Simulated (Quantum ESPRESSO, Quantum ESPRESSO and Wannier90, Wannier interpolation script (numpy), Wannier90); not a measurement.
# Spin Hall response of Au

Aim: the intrinsic spin Hall conductivity of Au and its change with filling.

Calculated with Quantum ESPRESSO and Wannier90; PBE, plane waves, spinors with spin–orbit coupling; Wannier interpolation.

The database entry behind the starting cell differs from later determinations by our own check (0.1 to 0.3 % short, probably kX units), so it need not match the best structure at ambient conditions.

## (1) The structure

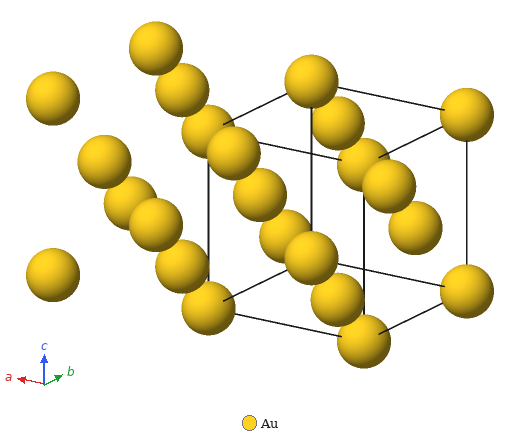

The cell as given, from a free direction (gold yellow). 2×1×1 cells are drawn. This picture shows the conventional cell, with its axes. Some periodic images of atoms are drawn too.

The cell is taken from the Crystallography Open Database. 

## (2) Self-consistent run

A spin Hall current needs spin–orbit coupling here, so the states are spinors from the start. The run fixes the density and the energy scale for the windows of the Wannier step.

Contents of scf.in:

```
&control
  calculation = 'scf', prefix = 'w', outdir = './tmp', pseudo_dir = './pseudo'
/
&system
  ibrav = 0, nat = 1, ntyp = 1
  ecutwfc = 65
  occupations = 'smearing', smearing = 'fd', degauss = 0.003675
  nbnd = 29
  noncolin = .true., lspinorb = .true.
/
&electrons
  conv_thr = 1e-09, mixing_beta = 0.4, mixing_mode = 'plain', electron_maxstep = 100
/
CELL_PARAMETERS angstrom
 0.00000000 2.03500000 2.03500000
 2.03500000 0.00000000 2.03500000
 2.03500000 2.03500000 0.00000000
ATOMIC_SPECIES
 Au 1.0 Au.upf
ATOMIC_POSITIONS crystal
 Au 0.00000000 0.00000000 0.00000000
K_POINTS automatic
 9 9 9 0 0 0
```

On the command line:

```console
> OMP_NUM_THREADS=1 mpirun -n 4 pw.x -nk 4 -in scf.in > scf.out
```

The program printed:

```text
[excerpt: banner, timings and solver notes left out]
Program PWSCF v.7.5 starts
     bravais-lattice index     =            0
     lattice parameter (alat)  =       5.4385  a.u.
     unit-cell volume          =     113.7417 (a.u.)^3
     number of atoms/cell      =            1
     number of atomic types    =            1
     number of electrons       =        19.00
     number of Kohn-Sham states=           29
     kinetic-energy cutoff     =      65.0000  Ry
     charge density cutoff     =     260.0000  Ry
     scf convergence threshold =      1.0E-09
     mixing beta               =       0.4000
     number of iterations used =            8  plain     mixing
     Exchange-correlation= PBE
                           (   1   4   3   4   0   0   0)
     Non magnetic calculation with spin-orbit
     celldm(1)=   5.438489  celldm(2)=   0.000000  celldm(3)=   0.000000
     celldm(4)=   0.000000  celldm(5)=   0.000000  celldm(6)=   0.000000
     crystal axes: (cart. coord. in units of alat)
               a(1) = (   0.000000   0.707107   0.707107 )
               a(2) = (   0.707107   0.000000   0.707107 )
               a(3) = (   0.707107   0.707107   0.000000 )
     reciprocal axes: (cart. coord. in units 2 pi/alat)
               b(1) = ( -0.707107  0.707107  0.707107 )
               b(2) = (  0.707107 -0.707107  0.707107 )
               b(3) = (  0.707107  0.707107 -0.707107 )
     PseudoPot. # 1 for Au read from file:
     ./pseudo/Au.upf
     Pseudo is Norm-conserving + core correction, Zval = 19.0
     Generated using ONCVPSP code by D. R. Hamann
     atomic species   valence    mass     pseudopotential
     Au               19.00     1.00000     Au( 1.00)
     48 Sym. Ops., with inversion, found
   Cartesian axes
     site n.     atom                  positions (alat units)
         1        Au     tau(   1) = (   0.0000000   0.0000000   0.0000000  )
     number of k points=    35  Fermi-Dirac smearing, width (Ry)=  0.0037
                       cart. coord. in units 2pi/alat
        k(    1) = (   0.0000000   0.0000000   0.0000000), wk =   0.0013717
        k(    2) = (   0.0785674   0.0785674  -0.0785674), wk =   0.0109739
        k(    3) = (   0.1571348   0.1571348  -0.1571348), wk =   0.0109739
        k(    4) = (   0.2357023   0.2357023  -0.2357023), wk =   0.0109739
        k(    5) = (   0.3142697   0.3142697  -0.3142697), wk =   0.0109739
        k(    6) = (   0.1571348   0.0000000  -0.0000000), wk =   0.0082305
        k(    7) = (   0.2357023   0.0785674  -0.0785674), wk =   0.0329218
        k(    8) = (   0.3142697   0.1571348  -0.1571348), wk =   0.0329218
[... cut ...]
    18.9828  18.9828  24.0182  24.0182  25.6794  25.6794  30.0896  30.0896
    33.5484  33.5484  39.7797  39.7797  44.5599
          k = 0.0000-0.3143 0.4714 (  1013 PWs)   bands (ev):
   -84.3464 -84.3464 -48.0389 -48.0389 -31.5866 -31.5866 -31.4935 -31.4935
    15.0483  15.0483  15.2135  15.2135  15.7452  15.7452  17.7211  17.7211
    18.4871  18.4871  21.8401  21.8401  28.6221  28.6221  30.0862  30.0862
    35.0616  35.0616  40.3246  40.3247  42.8384
          k =-0.0786-0.5500 0.7071 (  1003 PWs)   bands (ev):
   -84.3441 -84.3441 -48.0460 -48.0460 -31.6087 -31.6087 -31.5121 -31.5121
    14.1549  14.1549  14.3882  14.3882  17.5240  17.5240  18.5955  18.5955
    19.4516  19.4516  22.7186  22.7186  27.4115  27.4115  30.2305  30.2305
    31.4557  31.4557  40.4124  40.4124  41.2946
          k =-0.0000-0.4714 0.6285 (  1006 PWs)   bands (ev):
   -84.3438 -84.3438 -48.0472 -48.0472 -31.6033 -31.6033 -31.5248 -31.5248
    14.4396  14.4396  14.8395  14.8395  16.8338  16.8338  18.1444  18.1444
    19.3640  19.3640  25.1898  25.1898  25.7570  25.7570  28.6906  28.6906
    31.8284  31.8284  40.5798  40.5798  44.1497
          k =-0.0786-0.3928 0.7071 (  1017 PWs)   bands (ev):
   -84.3443 -84.3443 -48.0466 -48.0466 -31.5957 -31.5957 -31.5293 -31.5293
    14.7990  14.7990  15.2232  15.2232  16.0122  16.0122  17.9230  17.9230
    19.3124  19.3124  24.5757  24.5757  27.1999  27.1999  28.4064  28.4064
    31.2950  31.2950  42.8186  42.8186  43.0384
     the Fermi energy is    20.9405 ev
!    total energy              =    -295.40761274 Ry
     estimated scf accuracy    <          3.5E-11 Ry
     smearing contrib. (-TS)   =      -0.00007045 Ry
     internal energy E=F+TS    =    -295.40754229 Ry
     The total energy is F=E-TS. E is the sum of the following terms:
     one-electron contribution =     -81.09412265 Ry
     hartree contribution      =      51.60677541 Ry
     xc contribution           =     -50.72121877 Ry
     ewald contribution        =    -215.19897628 Ry
     convergence has been achieved in   8 iterations
     XML data file, charge density, pseudopotentials, collected wavefunctions
     Called by init_run:
     Called by electrons:
     Called by c_bands:
     Called by *egterg:
     Called by h_psi:
                                        0.00s GPU  (     310 calls)
     General routines
     Parallel routines
=------------------------------------------------------------------------------=
   JOB DONE.
=------------------------------------------------------------------------------=
=------------------------------------------------------------------------------=
   JOB DONE.
=------------------------------------------------------------------------------=
```

It took 6.8 s on 4 MPI ranks of Intel Xeon Platinum 8375C at 2.90GHz (Ice Lake), shared host.

This step gave:

```yaml
fermi_energy: 20.94 eV
```

The run, held to time reversal, converged; its Fermi energy lies at 20.94 eV on this program's zero.

## (3) States along a path

A path that lies mostly off the mesh serves as the test of the interpolation.

Contents of bands.in:

```
&control
  calculation = 'bands', prefix = 'w', outdir = './tmp', pseudo_dir = './pseudo', verbosity = 'low'
/
&system
  ibrav = 0, nat = 1, ntyp = 1
  ecutwfc = 65
  occupations = 'smearing', smearing = 'fd', degauss = 0.003675
  nbnd = 29
  noncolin = .true., lspinorb = .true.
/
&electrons
  conv_thr = 1e-09, mixing_beta = 0.4, mixing_mode = 'plain', electron_maxstep = 100, diago_full_acc = .true.
/
CELL_PARAMETERS angstrom
 0.00000000 2.03500000 2.03500000
 2.03500000 0.00000000 2.03500000
 2.03500000 2.03500000 0.00000000
ATOMIC_SPECIES
 Au 1.0 Au.upf
ATOMIC_POSITIONS crystal
 Au 0.00000000 0.00000000 0.00000000
K_POINTS crystal_b
6
 0.00000000 0.00000000 0.00000000 10
 0.50000000 0.00000000 0.50000000 10
 0.62500000 0.25000000 0.62500000 10
 0.37500000 0.37500000 0.75000000 10
 0.00000000 0.00000000 0.00000000 10
 0.50000000 0.50000000 0.50000000 10
```

On the command line:

```console
> OMP_NUM_THREADS=1 mpirun -n 4 pw.x -nk 4 -in bands.in > bands.out
```

The program printed:

```text
[excerpt: banner, timings and solver notes left out]
[banner, memory and clock lines left out]
     bravais-lattice index     =            0
     lattice parameter (alat)  =       5.4385  a.u.
     unit-cell volume          =     113.7417 (a.u.)^3
     number of atoms/cell      =            1
     number of atomic types    =            1
     number of electrons       =        19.00
     number of Kohn-Sham states=           29
     kinetic-energy cutoff     =      65.0000  Ry
     charge density cutoff     =     260.0000  Ry
     Exchange-correlation= PBE
[...]
19.4025  19.4025  19.4319  19.4319  24.9138  24.9138  34.9986  34.9986
    37.5130  37.5130  39.0252  39.0252  45.4975
          k = 0.3536 0.3536 0.3536 (  1008 PWs)   bands (ev):
   -84.3480 -84.3480 -48.0328 -48.0328 -31.6095 -31.6095 -31.4342 -31.4342
    13.5130  13.5130  15.5436  15.5436  16.7161  16.7161  18.7524  18.7524
    19.4630  19.4630  19.8723  19.8723  24.2418  24.2418  34.9125  34.9125
    37.3396  37.3396  38.8477  38.8477  45.6402
     XML data file, pseudopotentials, collected wavefunctions
                                        0.00s GPU  (     393 calls)
                                        0.00s GPU  (     393 calls)
```

Run time: 5.8 s. Hardware: 4 MPI ranks.

## (4) States on the Wannier mesh

This interface needs every point of a uniform mesh, without symmetry, and many empty states for the outer window.

Contents of nscf.in:

```
&control
  calculation = 'nscf', prefix = 'w', outdir = './tmp', pseudo_dir = './pseudo', verbosity = 'low'
/
&system
  ibrav = 0, nat = 1, ntyp = 1
  ecutwfc = 65
  occupations = 'smearing', smearing = 'fd', degauss = 0.003675
  nbnd = 46
  noncolin = .true., lspinorb = .true.
  nosym = .true., noinv = .true.
/
&electrons
  conv_thr = 1e-09, mixing_beta = 0.4, mixing_mode = 'plain', electron_maxstep = 100, diago_full_acc = .true.
/
CELL_PARAMETERS angstrom
 0.00000000 2.03500000 2.03500000
 2.03500000 0.00000000 2.03500000
 2.03500000 2.03500000 0.00000000
ATOMIC_SPECIES
 Au 1.0 Au.upf
ATOMIC_POSITIONS crystal
 Au 0.00000000 0.00000000 0.00000000
K_POINTS crystal
216
 0.0000000000 0.0000000000 0.0000000000 0.00462963
 0.0000000000 0.0000000000 0.1666666667 0.00462963
 0.0000000000 0.0000000000 0.3333333333 0.00462963
 ... (the rest of the uniform mesh)
```

On the command line:

```console
> OMP_NUM_THREADS=1 mpirun -n 4 pw.x -nk 4 -in nscf.in > nscf.out
```

The program printed:

```text
[excerpt: banner, timings and solver notes left out]
[banner, memory and clock lines left out]
     bravais-lattice index     =            0
     lattice parameter (alat)  =       5.4385  a.u.
     unit-cell volume          =     113.7417 (a.u.)^3
     number of atoms/cell      =            1
     number of atomic types    =            1
     number of electrons       =        19.00
     number of Kohn-Sham states=           46
     kinetic-energy cutoff     =      65.0000  Ry
     charge density cutoff     =     260.0000  Ry
[...]
Dense  grid:     7991 G-vectors     FFT dimensions: (  27,  27,  27)
     The potential is recalculated from file :
     ./tmp/w.save/charge-density
     Starting wfcs are   20 randomized atomic wfcs +   26 random wfcs
     Band Structure Calculation
     End of band structure calculation
     Number of k-points >= 100: set verbosity='high' to print the bands.
     the Fermi energy is    21.0702 ev
     (compare with:    20.9405 eV, computed in scf)
     XML data file, pseudopotentials, collected wavefunctions
                                        0.00s GPU  (    1698 calls)
                                        0.00s GPU  (    1698 calls)
```

Elapsed: 38 s, on 4 MPI ranks.

## (5) Overlaps, projections and spin matrices

Overlaps between neighbouring points give spreads and the position operator; the spin matrices serve the spin current.

Contents of pw2wan.in:

```
&inputpp
  outdir = './tmp', prefix = 'w', seedname = 'w'
  write_mmn = .true., write_amn = .true., write_spn = .true., spn_formatted = .true.
/
```

On the command line:

```console
> OMP_NUM_THREADS=1 mpirun -n 4 pw2wannier90.x -in pw2wan.in > pw2wannier90.out
```

The program printed:

```text
[excerpt: banner, timings and solver notes left out]
[banner, memory and clock lines left out]
     Reading nscf_save data
     ./tmp/w.save/
     IMPORTANT: XC functional enforced from input :
     Exchange-correlation= PBE
                           (   1   4   3   4   0   0   0)
     Any further DFT definition will be discarded
     Please, verify this is what you really want
     Reading collected, re-writing distributed wavefunctions
      Spin CASE ( non-collinear )
  Wannier mode is: standalone
  -----------------
  *** Reading nnkp
  -----------------
[...]
0.000000    0.000000    0.000000  1  1  1    1.000000
[... cut ...]
  *** Compute  A projections
  Number of local k points =      216
  AMN calculated
  ---------------
  *** Compute  M
  ---------------
  Number of local k points =      216
  MMN calculated
  ------------------
  *** Compute  Spin
  ------------------
  Number of local k points =      216
  SPIN calculated
  *** Orbital terms are not computed
  *** SHC terms are not computed
  ----------------
  *** Write bands
  ----------------
  *** Plot info is not printed
  *** Parity info is not printed
  ------------
  *** Stop pp
  ------------
     Internal routines:
     Internal routines:
```

Wall time 16 s (4 MPI ranks).

## (6) Wannier90

Wannier90 first disentangles the subspace, then fixes the gauge.

Contents of w.win:

```
num_wann = 18
num_bands = 38
exclude_bands = 1-8
dis_win_max = 58.09
dis_froz_max = 23.94
dis_num_iter = 200
dis_conv_tol = 1e-7
dis_mix_ratio = 0.8
num_iter = 200
conv_tol = 1e-6
conv_window = 4
num_print_cycles = 50
guiding_centres = true
spinors = true
spn_formatted = true
write_u_matrices = true
begin projections
f=0.000000,0.000000,0.000000:s;p;d
end projections
begin unit_cell_cart
ang
 0.00000000 2.03500000 2.03500000
 2.03500000 0.00000000 2.03500000
 2.03500000 2.03500000 0.00000000
end unit_cell_cart
begin atoms_frac
Au 0.00000000 0.00000000 0.00000000
end atoms_frac
mp_grid = 6 6 6
begin kpoints
 0.0000000000 0.0000000000 0.0000000000
 0.0000000000 0.0000000000 0.1666666667
 0.0000000000 0.0000000000 0.3333333333
 ... (the rest of the uniform mesh)
end kpoints
```

On the command line:

```console
> OMP_NUM_THREADS=1 mpirun -n 4 wannier90.x w > wannier90.out
```

The program printed:

```text
[excerpt: banners, tables of k-points and intermediate centres left out]
                                    SYSTEM
                                    ------
                              Lattice Vectors (Ang)
                    a_1     0.000000   2.035000   2.035000
                    a_2     2.035000   0.000000   2.035000
                    a_3     2.035000   2.035000   0.000000
                   Unit Cell Volume:      16.85479  (Ang^3)
                        Reciprocal-Space Vectors (Ang^-1)
                    b_1    -1.543780   1.543780   1.543780
                    b_2     1.543780  -1.543780   1.543780
                    b_3     1.543780   1.543780  -1.543780
 *----------------------------------------------------------------------------*
 |   Site       Fractional Coordinate          Cartesian Coordinate (Ang)     |
 +----------------------------------------------------------------------------+
 | au   1   0.00000   0.00000   0.00000   |    0.00000   0.00000   0.00000    |
 *----------------------------------------------------------------------------*
                                ------------
                                K-POINT GRID
                                ------------
             Grid size =  6 x  6 x  6      Total points =  216
 *---------------------------------- MAIN ------------------------------------*
 |  Number of Wannier Functions               :                18             |
 |  Number of Objective Wannier Functions     :                18             |
 |  Number of input Bloch states              :                38             |
 |  Output verbosity (1=low, 5=high)          :                 1             |
[... cut ...]
[... further iterations ...]
             <<<      Delta < 1.000E-07  over  3 iterations     >>>
             <<< Disentanglement convergence criteria satisfied >>>
        Final Omega_I    14.00428363 (Ang^2)
 +----------------------------------------------------------------------------+
 Writing checkpoint file w.chk... done
 *------------------------------- WANNIERISE ---------------------------------*
[... further iterations ...]
 +--------------------------------------------------------------------+<-- CONV
 Initial State
      0     0.242E+02     0.0000000000       24.1661793256       1.10  <-- CONV
      1    -0.125E+01     0.3557130784       22.9136311564       1.12  <-- CONV
             <<<     Delta < 1.000E-06  over  4 iterations     >>>
             <<< Wannierisation convergence criteria satisfied >>>
 Final State
  WF centre and spread    1  (  0.000000,  0.000000,  0.000000 )     1.61223133
  WF centre and spread    2  (  0.000000,  0.000000, -0.000000 )     1.61223133
  WF centre and spread    3  ( -0.000000, -0.000000, -0.000000 )     1.99585098
  WF centre and spread    4  (  0.000000, -0.000000,  0.000000 )     1.99585098
  WF centre and spread    5  ( -0.000000, -0.000000, -0.000000 )     1.99588756
  WF centre and spread    6  ( -0.000000,  0.000000, -0.000000 )     1.99588756
  WF centre and spread    7  (  0.000000, -0.000000,  0.000000 )     1.99588756
  WF centre and spread    8  (  0.000000, -0.000000, -0.000000 )     1.99588756
  WF centre and spread    9  (  0.000000,  0.000000,  0.000000 )     0.77792593
  WF centre and spread   10  (  0.000000,  0.000000, -0.000000 )     0.77792593
  WF centre and spread   11  (  0.000000,  0.000000,  0.000000 )     0.75896481
  WF centre and spread   12  ( -0.000000,  0.000000,  0.000000 )     0.75896481
  WF centre and spread   13  (  0.000000,  0.000000, -0.000000 )     0.75896481
  WF centre and spread   14  (  0.000000,  0.000000,  0.000000 )     0.75896481
  WF centre and spread   15  (  0.000000,  0.000000, -0.000000 )     0.77792571
  WF centre and spread   16  (  0.000000,  0.000000, -0.000000 )     0.77792571
  WF centre and spread   17  (  0.000000,  0.000000, -0.000000 )     0.75896434
  WF centre and spread   18  ( -0.000000,  0.000000,  0.000000 )     0.75896434
  Sum of centres and spreads ( -0.000000, -0.000000, -0.000000 )    22.86520607
         Spreads (Ang^2)       Omega I      =    14.004283627
        ================       Omega D      =     0.000629606
                               Omega OD     =     8.860292835
    Final Spread (Ang^2)       Omega Total  =    22.865206068
 Writing checkpoint file w.chk... done
 *---------------------------------------------------------------------------*
 |                               PLOTTING                                    |
 *---------------------------------------------------------------------------*
 *===========================================================================*
 *===========================================================================*
 All done: wannier90 exiting
```

Numbers from this step:

```yaml
gauge_invariant_spread: 14.00 Å²
diagonal_spread: 6.30e-4 Å²
off_diagonal_spread: 8.860 Å²
total_spread: 22.87 Å²
```

(Continued in part 2 of 2.)

[Logs and program files are shortened in this print: banners, set-up blocks, solver, clock and traceback lines can be left out without a mark of their own.]

[Logs are printed without paths, hosts, clocks, repeated set-up lines and the standing remarks that a program may print on its own settings, such as how far it seeks lower states.]

[Hosts, paths, dates, database ids (printed as entryN), source tags and the programs' standing remarks are cut or masked in the printed files.]

[Where a cell is said to come from a database of computed structures, the database is the Materials Project.]

[Lattice constants of own cells that a recipe calls measured were typed without a cited source.]
